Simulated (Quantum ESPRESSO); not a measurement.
# ScAl₃: zone-centre modes as displacements

ScAl₃, cubic, space group Pm3̄m (No. 221); a = 4.105 Å. The arrows show how the atoms move in two of the vibrations at the zone centre; half a period later all arrows turn round. Modes computed with PBE in Quantum ESPRESSO by linear response (a plane-wave cutoff of 544 eV and 8 × 8 × 8 k-points), at the computed lattice constants.

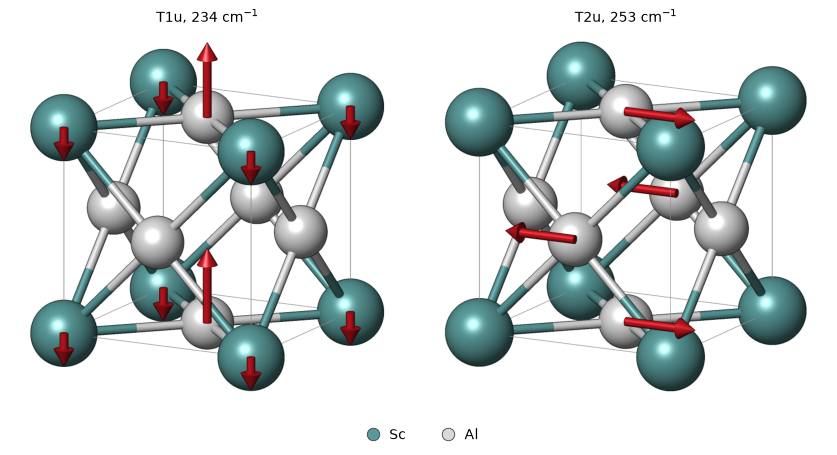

The T1u mode at 234 cm⁻¹ is threefold, so the motion can also point elsewhere; in it Al has 76 % of the kinetic energy. The T2u mode at 253 cm⁻¹ is threefold, so the motion can also point elsewhere; in it the Sc atom stays at rest and the Al atoms move.

Wall times in the study that this comes from, which may hold more runs than are used here (PBE, ScAl3, 4 atoms, k-mesh 8×8×8, cutoff 40 Ry), all on 4 MPI ranks of Arm Neoverse V2, shared host:

| program | run | wall time |
| --- | --- | --- |
| Quantum ESPRESSO's pw.x | SCF | 11 s |
| Quantum ESPRESSO's ph.x | phonons by linear response | 3 min |

Each time is that of one step. Some steps read the files of earlier runs, which need not all be listed here.

[This study's Quantum ESPRESSO runs used version 7.5.]
